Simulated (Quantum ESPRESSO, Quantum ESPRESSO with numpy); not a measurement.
# BaO2: electron mobility, acoustic against temperature, fitted and tested on a withheld row

System: BaO2, 1 Ba and 2 O in the cell, space group Cmmm. Cell as run: a = 3.929, b = 3.929, c = 3.460 Å, angles 90.0, 90.0, 120.3°, 3 atoms. From the study “What limits the mobility in BaO2”.

Method: DFT LDA, scalar-relativistic, plane waves, GBRV ultrasoft pseudopotentials (Quantum ESPRESSO 7.5). Settings shared by all rows: cutoff 45 Ry, fixed occupations. The relaxation-time mobilities include in-scattering, computed again from the inputs after a first pass without it. The continuum model cannot tell whether a carrier traps itself on a few atoms, as holes do in many halides and oxides. Two models stand side by side: the polaron model dresses the carrier and counts polar modes alone, while the relaxation-time model keeps the bare mass and adds acoustic and impurity scattering, so their mobilities need not agree. Hellwarth's formula also reads low where kT is well under the phonon energy, by about 3kT/2ħω. These are closed-form models on parabolic, isotropic bands, good for trends.

Models at n = N_ionised = 1e16 cm^-3; no intervalley or optical deformation scattering.

The table, with one value held back:

```csv
temperature (K),"electron mobility, acoustic (cm²/Vs)"
100,49800
150,27100
200,17600
300,9600
400,?
500,4460
700,2690
```

Q: Choose a law, fit it, and give the withheld electron mobility, acoustic (temperature = 400 K).

**Law.** Phonon-limited mobilities often follow a power of the temperature over a limited range, a straight line of ln μ against ln T. Only rows from 200 K up are used. In symbols, ln μ = c0 + c1 ln T, with electron mobility, acoustic in cm²/Vs.

**Fit.** Least squares on 4 rows: the means are 5.94195 for ln T and 8.81135 for ln μ; the sums about the means are Sxx = 0.916402 and Sxy = -1.37415. So c1 = Sxy/Sxx = -1.4995 and c0 = 8.81135 − c1 × 5.94195 = 17.721.

```csv
temperature (K),ln T,ln μ,computed,fit,computed − fit
200,5.2983,9.7757,17600,17609.6,-9.6
300,5.7038,9.1695,9600,9586.9,13.1
500,6.2146,8.4029,4460,4456.9,3.1
700,6.5511,7.8973,2690,2690.9,-0.9
```

The exponent is c1 = -1.5, so μ goes as T^-1.5 over this range. This recovers the T^(−3/2) law that the deformation-potential formula has built in.

**Prediction.** At temperature = 400 K, ln T = 5.9915, the fit gives ln μ = 8.7367, so the law predicts 6227.6 cm²/Vs. The computed value is 6230 cm²/Vs, 2.4 above the prediction (under 0.1 % of it). The row lies between fitted rows, so this is an interpolation.

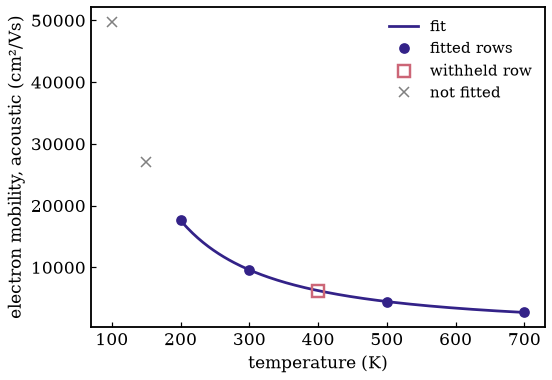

The rows, the fitted law and the withheld row.

Measured cost of this study's runs, whether or not they are used above (LDA, BaO2, 3 atoms, cutoff 45 Ry), on shared hosts:

| program | run | k-mesh | dense mesh | hardware | runs | wall time |
| --- | --- | --- | --- | --- | --- | --- |
| Quantum ESPRESSO's pw.x | SCF | 6×6×6 | – | 4 MPI ranks of Arm Neoverse V1 | 1 | 8.3 s |
| Quantum ESPRESSO's pw.x | cell relaxation | 8×8×6 | – | 4 MPI ranks of Arm Neoverse V1 | 1 | 3.2 min |
| Quantum ESPRESSO's pw.x | SCF | 8×8×6 | – | 4 MPI ranks of Arm Neoverse V1 | 1 | 11 s |
| Quantum ESPRESSO's pw.x | states at fixed density | 12×12×12 | 12×12×12 | 4 MPI ranks of Arm Neoverse V1 | 1 | 25 s |
| Quantum ESPRESSO's pw.x | bands at fixed density | – | – | 4 MPI ranks of Arm Neoverse V1 | 10 | 1.3 to 21 s each |
| Quantum ESPRESSO's pw.x | relaxation of atoms | 6×6×6 | – | 4 MPI ranks of Arm Neoverse V1 | 8 | 9.3 to 23 s each |
| Quantum ESPRESSO's ph.x | phonons by linear response | 8×8×6 | – | 4 MPI ranks of Arm Neoverse V1 | 1 | 3.6 min |
| Quantum ESPRESSO's dynmat.x | zone-centre modes, IR and Raman | 8×8×6 | – | 1 thread of Arm Neoverse V1 | 3 | 0.45 s each |

Each time is that of one step. Some steps read the files of earlier runs, which need not all be listed here.

[Launcher and loader lines and one remark on files are left out of these logs.]

[Logs are printed without paths, hosts, clocks, repeated set-up lines and the standing remarks that a program may print on its own settings, such as how far it seeks lower states.]

[Hosts, paths, dates, database ids (printed as entryN), source tags and the programs' standing remarks are cut or masked in the printed files.]
